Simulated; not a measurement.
# LuHg: phonons at three volumes

LuHg in the cubic space group Pm3̄m; a = 3.590 Å. Phonons computed with PBEsol in the unnamed code at this volume V and at 0.97 and 1.03 V.

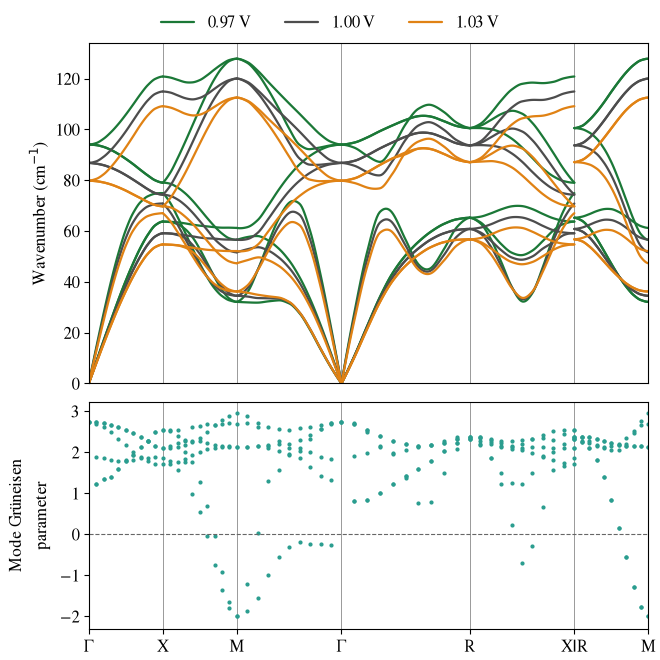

From 97 to 103 % of the volume the highest frequency goes from 128 cm⁻¹ to 112 cm⁻¹. Not every branch softens on expansion: branch 1 between M and Γ, about 40 % of the way from M hardens. The lower panel gives the mode Grüneisen parameters, −d ln ω / d ln V, one dot for each branch and wavevector. Their median on this path is 2.14. The lowest, −2.0, is negative: that mode hardens when the crystal expands.

Measured cost of this study's runs, whether or not they are used above (unnamed code, PBEsol, LuHg, 2 atoms, cutoff 420 eV), all on 4 threads of Arm Neoverse V2, shared host:

| run | k-mesh | q-mesh | runs | wall time |
| --- | --- | --- | --- | --- |
| SCF | 6×6×6 | – | 1 | 0.82 s |
| cell relaxation | 12×12×12 | – | 2 | 4.2 to 8.3 s each |
| DFPT phonons | 12×12×12 | – | 1 | 19 s |
| DFPT phonons | 12×12×12 | 4×4×4 | 3 | 8.8 to 11 min each |
| SCF | 12×12×12 | – | 2 | 2.3 to 2.4 s each |
